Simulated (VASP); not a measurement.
**Energy of TiAl along an even scaling of the cell**

System: TiAl (P4/mmm, 2 atoms in the cell).
Method: Kohn-Sham DFT of a periodic cell, PBE, VASP PAW PBE potentials, recommended, no spin polarisation (VASP 6.6.1).

The 7 runs differ only in the geometry, by an even scaling of the cell at fixed fractional positions. The structure derives from an entry of the Crystallography Open Database.

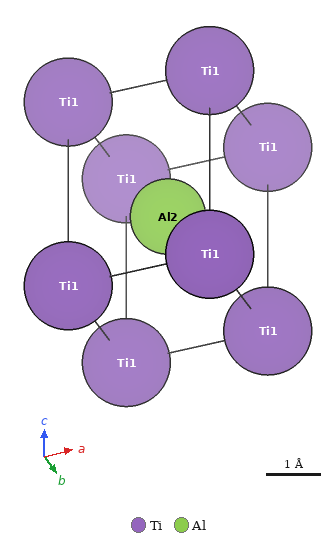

Figure 1. The structure of run 4 (spheres-only view of the cell of the calculation, seen at an oblique angle; atoms are numbered from 1 in the order of the input).

**INCAR of run 4**
```
SYSTEM = TiAl
PREC = Accurate ; ENCUT = 520
EDIFF = 1E-7 ; ISMEAR = -1
SIGMA = 0.05 ; LREAL = .FALSE.
LASPH = .TRUE. ; NELM = 80
ALGO = Normal ; ISIF = 2
LWAVE = .FALSE. ; LCHARG = .FALSE.
GGA = PE ; NBANDS = 14
```

**KPOINTS of run 4**
```
regular mesh
0
G
  9 9 7
  0 0 0
```

**POSCAR of run 4**
```
TiAl
1.0
    2.8373000000      0.0000000000      0.0000000000
    0.0000000000      2.8373000000      0.0000000000
    0.0000000000      0.0000000000      4.0591000000
Ti Al
1 1
Direct
    0.0000000000      0.0000000000      0.0000000000
    0.5000000000      0.5000000000      0.5000000000
```

Command:
```bash
cat potpaw_PBE.64/Ti_sv/POTCAR potpaw_PBE.64/Al/POTCAR > POTCAR
mpirun -np 1 vasp_std > vasp.out
```

Run 6 has the same physical settings and fractional positions; its lattice vectors (Å) are:
```
   2.874637    0.000000    0.000000
   0.000000    2.874637    0.000000
   0.000000    0.000000    4.112515
```

**Results, with one run withheld**

```tsv
run	volume per atom (Å³)	free energy per atom, from the lowest run given (meV)	pressure (GPa)
1	15.358	18.52	7.05
2	15.685	7.00	4.21
3	16.012	1.00	1.64
4	16.338	0.00	−0.70
5	16.665	3.53	−2.81
6	16.992	?	?
7	17.319	22.52	−6.45
```

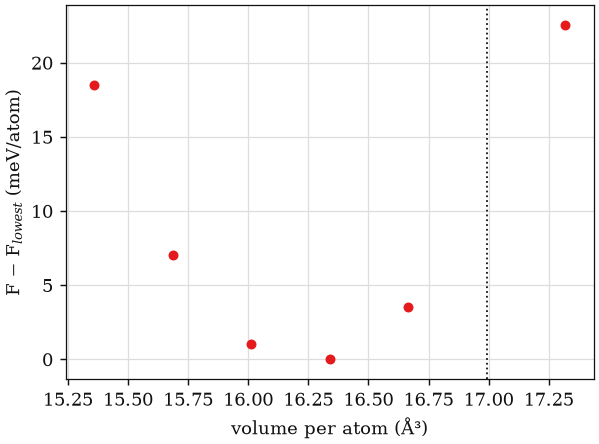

Figure 2. Free energy per atom of the runs given; the dotted line marks run 6.

Fit the runs given and predict run 6.

A cubic polynomial in V^(−2/3) (the Birch–Murnaghan form), fitted to the 6 runs given, misses them by under 0.01 meV per atom. With x = V^(−2/3) − 0.15614 Å⁻², it reads F = −0.16451 + 240.12 x + 5.3216e+05 x² − 1.6508e+05 x³ (meV per atom). At run 6 it gives 11.16 meV per atom, and the run itself gives 11.17. The slope of the fit gives a pressure −dF/dV of −4.68 GPa there, and the run prints −4.72 GPa. The fit has its minimum at 16.243 Å³ per atom, where V d²F/dV² gives 113 GPa. Cell shape and fractional positions are held, so this is the stiffness under even scaling; the relaxed bulk modulus wasn't computed.

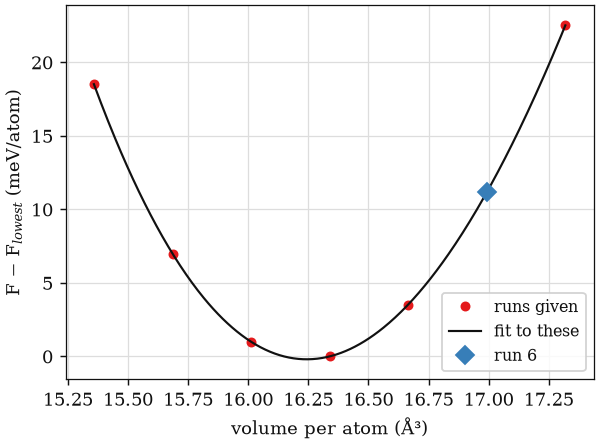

Figure 3. The fit and the withheld run.

**OSZICAR and lines of OUTCAR (run 6)**
```
N       E                     dE             d eps       ncg     rms          rms(c)
DAV:   1     0.100966733672E+03    0.10097E+03   -0.70681E+03  1680   0.107E+03
DAV:   2    -0.837901292165E+01   -0.10935E+03   -0.10516E+03  1746   0.299E+02
DAV:   3    -0.138801359497E+02   -0.55011E+01   -0.53860E+01  2518   0.657E+01
DAV:   4    -0.140436396510E+02   -0.16350E+00   -0.16292E+00  1958   0.100E+01
DAV:   5    -0.140488650146E+02   -0.52254E-02   -0.52244E-02  2450   0.171E+00    0.932E+00
DAV:   6    -0.125995287903E+02    0.14493E+01   -0.65369E+00  1964   0.310E+01    0.365E+00
DAV:   7    -0.123922225002E+02    0.20731E+00   -0.75586E-01  1834   0.106E+01    0.185E+00
DAV:   8    -0.123805240387E+02    0.11698E-01   -0.15597E-01  2016   0.453E+00    0.864E-01
DAV:   9    -0.123718361130E+02    0.86879E-02   -0.41295E-02  1826   0.287E+00    0.303E-01
DAV:  10    -0.123717006164E+02    0.13550E-03   -0.22790E-03  2040   0.499E-01    0.123E-01
DAV:  11    -0.123714326414E+02    0.26797E-03   -0.98588E-04  1950   0.365E-01    0.512E-02
DAV:  12    -0.123714421933E+02   -0.95519E-05   -0.50259E-05  1896   0.666E-02    0.159E-02
DAV:  13    -0.123714412322E+02    0.96108E-06   -0.38606E-06  2214   0.152E-02    0.901E-03
DAV:  14    -0.123714413553E+02   -0.12309E-06   -0.15801E-06  1860   0.164E-02    0.101E-03
DAV:  15    -0.123714413179E+02    0.37397E-07   -0.59625E-08  1194   0.320E-03
   1 F= -.12371441E+02 E0= -.12362980E+02  d E =-.169228E-01
[... from OUTCAR:]
  free energy    TOTEN  =       -12.37144132 eV
  energy without entropy =      -12.35451852  energy(sigma->0) =      -12.36297992
 E-fermi :   7.8597     XC(G=0): -10.8398     alpha+bet :-15.4889
  free  energy   TOTEN  =       -12.3714413179 eV
  energy  without entropy=      -12.3545185246  energy(sigma->0) =      -12.36297992
```

Wall time of the runs with 2 atoms in the input: PBE single point, 40 s; PBE equation of state (6 runs), 34 to 49 s each. They ran on one MPI rank of AMD EPYC 7R43 (Zen 3). This isn't a like-for-like benchmark. The hosts were shared with other jobs.
